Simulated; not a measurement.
Nudged elastic band, with input and output: AlH$_{3}$ClF

The run: nudged elastic band of AlH$_{3}$ClF. Method and program: RKS PBE0-D4/def2-SVP.

Some settings of this run were made unusual or wrong on purpose. Figures and captions count atoms from 1; the log counts them from 0 in places.

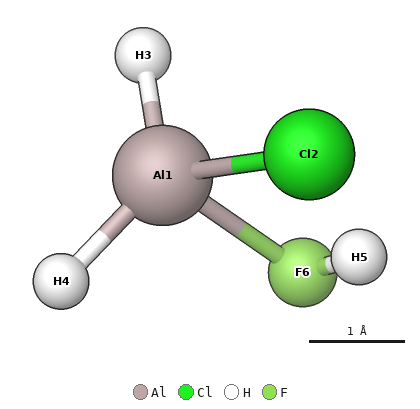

The starting structure (ball-and-stick view, seen at an oblique angle; atoms are numbered from 1 in the order of the input). Sticks mark near contacts. Bond lengths as drawn: Al–Cl 2.18 Å, Al–F 2.03 Å, Al–H 1.57 Å and F–H 0.96 Å.

## Input file
```yaml
crystal:
  periodic: [false, false, false]
  atoms:
    - {symbol: Al, position_ang: [-0.592292, 0.103937, -0.327078]}
    - {symbol: Cl, position_ang: [1.268411, 1.169181, -0.726396]}
    - {symbol: H, position_ang: [-0.923260, -1.047189, -1.348106]}
    - {symbol: H, position_ang: [-1.630015, 0.898681, 0.549643]}
    - {symbol: H, position_ang: [1.314787, -0.296632, 0.793655]}
    - {symbol: F, position_ang: [0.562368, -0.827878, 1.058282]}
basis:
  gaussian: {orbitals: def2-SVP}
hamiltonian: {xc: pbe0, dispersion: d4}
neb:
  images: 5
  climbing: true
  max_iterations: 30
  initial_path: idpp
  f_tol: 2.0
  final_atoms:
    - {symbol: Al, position_ang: [-0.777539, -0.246030, -0.037222]}
    - {symbol: Cl, position_ang: [1.436695, 1.057477, -0.549195]}
    - {symbol: H, position_ang: [-0.975728, -1.000283, -1.409275]}
    - {symbol: H, position_ang: [-1.680192, 0.939512, 0.482750]}
    - {symbol: H, position_ang: [1.850872, 0.284834, 0.397060]}
    - {symbol: F, position_ang: [0.145893, -1.035411, 1.115883]}
```

Run as:
```bash
dft run in.yaml --threads 2 --pin off --events-out ev --progress --plain --max-ram 4352MiB
```

## Output
```
Functional definition: PBE0
  name "PBE0"
  cite "Adamo & Barone, J. Chem. Phys. 110, 6158 (1999) doi:10.1063/1.478522"
  cite "Perdew, Burke & Ernzerhof, Phys. Rev. Lett. 77, 3865 (1996) doi:10.1103/PhysRevLett.77.3865"
  parent pbe
  parameter a = 0.25
  parameter kappa = 0.804
  parameter beta = 0.06672455060314922
  exchange = (1 - a)*pbe_x(kappa = kappa, mu = beta*pi^2/3) + a*exact_x
  correlation = pbe_c(beta = beta)
648 factors; integrals over basis functions are off by at most 4.2e-4 eV
mean field evaluation 1: about -21868.2079 eV, gradient 2.3e1 eV
mean field evaluation 2: about -21868.1635 eV, gradient 2.6e1 eV
mean field evaluation 4: about -21869.1874 eV, gradient 7.2e-1 eV
mean field evaluation 8: about -21869.1963 eV, gradient 6.0e-3 eV
mean field -21869.19632239 eV, -803.6781413743 hartree, gradient 2.0e-5 eV, S^2 0.000000; 0 other end points of the search recorded, 0 dependent functions left out
the calculation of the forces begins
reference -21869.19634841 eV, -803.6781423303 hartree; 21, 21 occupied and 44, 44 virtual orbitals, 648 factors
650 factors; integrals over basis functions are off by at most 9.1e-4 eV
mean field evaluation 16: about -21868.9995 eV, gradient 2.2e0 eV
mean field -21869.02362393 eV, -803.6717948227 hartree, gradient 2.0e-5 eV, S^2 0.000000; 0 other end points of the search recorded, 0 dependent functions left out
the calculation of the forces begins
reference -21869.02365156 eV, -803.6717958383 hartree; 21, 21 occupied and 44, 44 virtual orbitals, 650 factors
NEB end point (image 0): max|allowed force component| = 1.187e-1 eV/Å (the criterion of neb.relax_end_points is 4.000e-1)
NEB end point (image 6): max|allowed force component| = 3.255e-1 eV/Å (the criterion of neb.relax_end_points is 4.000e-1)
648 factors; integrals over basis functions are off by at most 8.1e-4 eV
mean field evaluation 32: about -21868.7184 eV, gradient 1.0e0 eV
mean field -21868.73154064 eV, -803.6610609597 hartree, gradient 2.4e-5 eV, S^2 0.000000; 0 other end points of the search recorded, 0 dependent functions left out
the calculation of the forces begins
reference -21868.73156704 eV, -803.6610619300 hartree; 21, 21 occupied and 44, 44 virtual orbitals, 648 factors
649 factors; integrals over basis functions are off by at most 7.9e-4 eV
mean field -21868.24732509 eV, -803.6432663666 hartree, gradient 2.5e-5 eV, S^2 0.000000; 0 other end points of the search recorded, 0 dependent functions left out
the calculation of the forces begins
reference -21868.24735171 eV, -803.6432673451 hartree; 21, 21 occupied and 44, 44 virtual orbitals, 649 factors
650 factors; integrals over basis functions are off by at most 9.2e-4 eV
mean field evaluation 64: about -21868.1920 eV, gradient 1.5e-3 eV
mean field -21868.19201949 eV, -803.6412339233 hartree, gradient 1.2e-5 eV, S^2 0.000000; 0 other end points of the search recorded, 0 dependent functions left out
the calculation of the forces begins
reference -21868.19204640 eV, -803.6412349123 hartree; 21, 21 occupied and 44, 44 virtual orbitals, 650 factors
652 factors; integrals over basis functions are off by at most 5.7e-4 eV
mean field -21868.48256883 eV, -803.6519114145 hartree, gradient 1.3e-5 eV, S^2 0.000000; 0 other end points of the search recorded, 0 dependent functions left out
the calculation of the forces begins
reference -21868.48259613 eV, -803.6519124180 hartree; 21, 21 occupied and 44, 44 virtual orbitals, 652 factors
650 factors; integrals over basis functions are off by at most 8.4e-4 eV
mean field evaluation 96: about -21868.8664 eV, gradient 4.5e-5 eV
mean field -21868.86637546 eV, -803.6660160483 hartree, gradient 4.5e-5 eV, S^2 0.000000; 0 other end points of the search recorded, 0 dependent functions left out
the calculation of the forces begins
reference -21868.86640306 eV, -803.6660170625 hartree; 21, 21 occupied and 44, 44 virtual orbitals, 650 factors
NEB iter   1: max|band force component| = 2.165e0 eV/Å  barrier→ = 1.0023 eV  barrier← = 0.8288 eV  Δτ_max = 0.2000 Å  (163 SCF iters)
these checks for a lower state are left out or cut short: starts, cluster_reference, orbital_swaps, neighbouring_geometries, increment
648 factors; integrals over basis functions are off by at most 1.1e-3 eV
mean field -21869.08525880 eV, -803.6740598626 hartree, gradient 6.9e-6 eV, S^2 0.000000; 0 other end points of the search recorded, 0 dependent functions left out
the calculation of the forces begins
reference -21869.08528497 eV, -803.6740608241 hartree; 21, 21 occupied and 44, 44 virtual orbitals, 648 factors
these checks for a lower state are left out or cut short: starts, cluster_reference, orbital_swaps, neighbouring_geometries, increment
650 factors; integrals over basis functions are off by at most 1.0e-3 eV
mean field -21868.96395512 eV, -803.6696020345 hartree, gradient 9.4e-6 eV, S^2 0.000000; 0 other end points of the search recorded, 0 dependent functions left out
the calculation of the forces begins
reference -21868.96398144 eV, -803.6696030017 hartree; 21, 21 occupied and 44, 44 virtual orbitals, 650 factors
these checks for a lower state are left out or cut short: starts, cluster_reference, orbital_swaps, neighbouring_geometries, increment
650 factors; integrals over basis functions are off by at most 8.7e-4 eV
mean field -21868.96161626 eV, -803.6695160829 hartree, gradient 1.5e-5 eV, S^2 0.000000; 0 other end points of the search recorded, 0 dependent functions left out
the calculation of the forces begins
reference -21868.96164265 eV, -803.6695170527 hartree; 21, 21 occupied and 44, 44 virtual orbitals, 650 factors
these checks for a lower state are left out or cut short: starts, cluster_reference, orbital_swaps, neighbouring_geometries, increment
650 factors; integrals over basis functions are off by at most 8.0e-4 eV
mean field -21868.95997293 eV, -803.6694556918 hartree, gradient 1.0e-5 eV, S^2 0.000000; 0 other end points of the search recorded, 0 dependent functions left out
the calculation of the forces begins
reference -21868.95999980 eV, -803.6694566792 hartree; 21, 21 occupied and 44, 44 virtual orbitals, 650 factors
these checks for a lower state are left out or cut short: starts, cluster_reference, orbital_swaps, neighbouring_geometries, increment
650 factors; integrals over basis functions are off by at most 8.2e-4 eV
mean field evaluation 128: about -21869.0154 eV, gradient 4.5e-5 eV
mean field -21869.01542206 eV, -803.6714934095 hartree, gradient 1.7e-5 eV, S^2 0.000000; 0 other end points of the search recorded, 0 dependent functions left out
the calculation of the forces begins
reference -21869.01544946 eV, -803.6714944165 hartree; 21, 21 occupied and 44, 44 virtual orbitals, 650 factors
648 factors; integrals over basis functions are off by at most 1.1e-3 eV
mean field -21869.08525880 eV, -803.6740598626 hartree, gradient 6.9e-6 eV, S^2 0.000000; 1 other end points of the search recorded, 0 dependent functions left out
the calculation of the forces begins
reference -21869.08528497 eV, -803.6740608241 hartree; 21, 21 occupied and 44, 44 virtual orbitals, 648 factors
650 factors; integrals over basis functions are off by at most 1.0e-3 eV
mean field -21868.96395512 eV, -803.6696020345 hartree, gradient 9.4e-6 eV, S^2 0.000000; 1 other end points of the search recorded, 0 dependent functions left out
the calculation of the forces begins
reference -21868.96398144 eV, -803.6696030017 hartree; 21, 21 occupied and 44, 44 virtual orbitals, 650 factors
650 factors; integrals over basis functions are off by at most 8.7e-4 eV
mean field evaluation 160: about -21868.9542 eV, gradient 8.9e-2 eV
mean field -21868.96161626 eV, -803.6695160829 hartree, gradient 1.5e-5 eV, S^2 0.000000; 1 other end points of the search recorded, 0 dependent functions left out
the calculation of the forces begins
reference -21868.96164265 eV, -803.6695170527 hartree; 21, 21 occupied and 44, 44 virtual orbitals, 650 factors
650 factors; integrals over basis functions are off by at most 8.2e-4 eV
mean field -21869.01542206 eV, -803.6714934095 hartree, gradient 1.7e-5 eV, S^2 0.000000; 1 other end points of the search recorded, 0 dependent functions left out
the calculation of the forces begins
reference -21869.01544946 eV, -803.6714944165 hartree; 21, 21 occupied and 44, 44 virtual orbitals, 650 factors
650 factors; integrals over basis functions are off by at most 8.0e-4 eV
mean field evaluation 192: about -21868.9303 eV, gradient 2.6e0 eV
mean field -21868.95997293 eV, -803.6694556918 hartree, gradient 1.0e-5 eV, S^2 0.000000; 1 other end points of the search recorded, 0 dependent functions left out
the calculation of the forces begins
reference -21868.95999980 eV, -803.6694566792 hartree; 21, 21 occupied and 44, 44 virtual orbitals, 650 factors
NEB iter   2: max|band force component| = 1.236e0 eV/Å  barrier→ = 0.2357 eV  barrier← = 0.0622 eV  CI = image 4  Δτ_max = 0.0000 Å  (257 SCF iters)
```

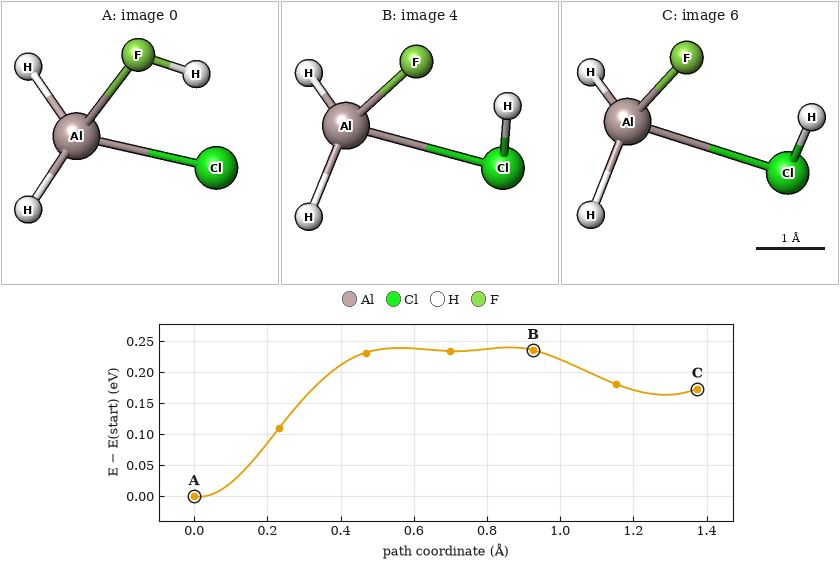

Images of the last band (counted from 0; ball-and-stick, seen at a tilt) above the energy along the path; the line is a cubic interpolation that uses the forces. The highest image is number 4, 0.236 eV above the start and 0.062 eV above the end (the climbing image); the end lies 0.173 eV above the start. The path is 1.37 Å long. The band converged in 2 iterations. The end points carry forces over 0.1 eV/Å, so they aren't fully relaxed minima and the barriers are approximate.

```
Total energy: -21869.03858418 eV, -803.6723446020 hartree
Atom 0 at    -0.745239    -0.187982    -0.084737 Å, force     0.696446    -0.170869     0.434488 eV/Å
Atom 1 at     1.384504     1.034886    -0.545516 Å, force     0.506565    -0.467018     0.667384 eV/Å
Atom 2 at    -0.960613    -1.015252    -1.407181 Å, force    -0.072925    -0.103984     0.014183 eV/Å
Atom 3 at    -1.671539     0.942249     0.501911 Å, force    -0.095144    -0.042832     0.073827 eV/Å
Atom 4 at     1.592547     0.117577     0.472441 Å, force    -0.520484     0.678325    -0.889200 eV/Å
Atom 5 at     0.400339    -0.891379     1.063081 Å, force    -0.514458     0.106377    -0.300682 eV/Å
Dipole moment:     0.149882     0.104081    -0.050914 e Å
```

## The last band as extended XYZ (Å, eV, eV/Å)
```
6
Properties=species:S:1:pos:R:3:forces:R:3 image=0 energy=-21869.27428
Al   -0.5923    0.1039   -0.3271   -0.1158  -0.0625   0.0209
Cl    1.2684    1.1692   -0.7264    0.1187   0.0366   0.0066
H    -0.9233   -1.0472   -1.3481   -0.0067  -0.0422  -0.0443
H    -1.6300    0.8987    0.5496   -0.0356   0.0374   0.0334
H     1.3148   -0.2966    0.7937    0.0966   0.0557  -0.0210
F     0.5624   -0.8279    1.0583   -0.0572  -0.0250   0.0043
6
Properties=species:S:1:pos:R:3:forces:R:3 image=1 energy=-21869.16355
Al   -0.6185    0.0305   -0.2615    0.0452  -0.0880   0.1069
Cl    1.2997    1.1121   -0.6562    0.1333  -0.0702   0.1216
H    -0.9286   -1.0621   -1.3494   -0.0234  -0.0391  -0.0325
H    -1.6403    0.8974    0.5617   -0.0451   0.0207   0.0259
H     1.3253   -0.1586    0.6561   -1.3187  -0.9327   0.4653
F     0.5624   -0.8192    1.0493    1.2086   1.1093  -0.6873
6
Properties=species:S:1:pos:R:3:forces:R:3 image=2 energy=-21869.04252
Al   -0.6456   -0.0235   -0.2162    0.1960  -0.4712   0.5560
Cl    1.3696    1.0548   -0.5714    0.2519   0.0748   0.0171
H    -0.9427   -1.0772   -1.3452   -0.0107   0.0524  -0.1175
H    -1.6564    0.8880    0.5714   -0.0310   0.1084  -0.0628
H     1.3508   -0.0298    0.5335   -0.8053  -0.4311   0.1423
F     0.5243   -0.8122    1.0280    0.3991   0.6667  -0.5351
6
Properties=species:S:1:pos:R:3:forces:R:3 image=3 energy=-21869.04035
Al   -0.6868   -0.1344   -0.1179    0.4792  -0.2444   0.4290
Cl    1.3665    1.0358   -0.5531    0.3520  -0.1229   0.2570
H    -0.9444   -1.0235   -1.3892   -0.0310  -0.1166   0.0142
H    -1.6541    0.9307    0.5167   -0.0629  -0.0288   0.0999
H     1.4247    0.0502    0.4790   -0.3573   0.1835  -0.3211
F     0.4941   -0.8587    1.0645   -0.3799   0.3291  -0.4789
6
Properties=species:S:1:pos:R:3:forces:R:3 image=4 energy=-21869.03856
Al   -0.7452   -0.1880   -0.0847    0.6964  -0.1709   0.4345
Cl    1.3845    1.0349   -0.5455    0.5066  -0.4670   0.6674
H    -0.9606   -1.0153   -1.4072   -0.0729  -0.1040   0.0142
H    -1.6715    0.9422    0.5019   -0.0951  -0.0428   0.0738
H     1.5925    0.1176    0.4724   -0.5205   0.6783  -0.8892
F     0.4003   -0.8914    1.0631   -0.5145   0.1064  -0.3007
6
Properties=species:S:1:pos:R:3:forces:R:3 image=5 energy=-21869.09329
Al   -0.7710   -0.2210   -0.0605    0.3627  -0.1288   0.2671
Cl    1.4141    1.0537   -0.5538    0.3952  -0.5155   0.6757
H    -0.9727   -1.0157   -1.4086   -0.0488  -0.0482  -0.0063
H    -1.6828    0.9393    0.4981   -0.0616  -0.0130   0.0280
H     1.7318    0.2019    0.4378   -0.3963   0.5868  -0.7492
F     0.2805   -0.9581    1.0869   -0.2511   0.1187  -0.2152
6
Properties=species:S:1:pos:R:3:forces:R:3 image=6 energy=-21869.10081
Al   -0.7767   -0.2491   -0.0338   -0.2986   0.1850  -0.3012
Cl    1.4304    1.0622   -0.5564   -0.0236   0.1479  -0.1604
H    -0.9774   -1.0062   -1.4039   -0.0027  -0.0420  -0.0483
H    -1.6819    0.9337    0.4880   -0.0335   0.0427   0.0343
H     1.8513    0.2926    0.3893    0.0329  -0.1718   0.1884
F     0.1543   -1.0332    1.1168    0.3255  -0.1619   0.2872
```

## What the run reported

| quantity | value |
| --- | --- |
| outcome | converged |
| highest image above the start | 0.236 eV |
| highest image above the end | 0.062 eV |
| dipole moment (one image of the band) | 0.91 D |
| hardware | 2 threads of Intel Xeon, 63 GiB of memory available, shared host |
| wall time | 13 s (CPU time 24 s) |
| peak memory | 0.36 GiB |

## Diagnosis

This input holds a deliberate fault: tolerance too loose. The run converged all the same; its numbers are those of the faulty input and shouldn't be used.
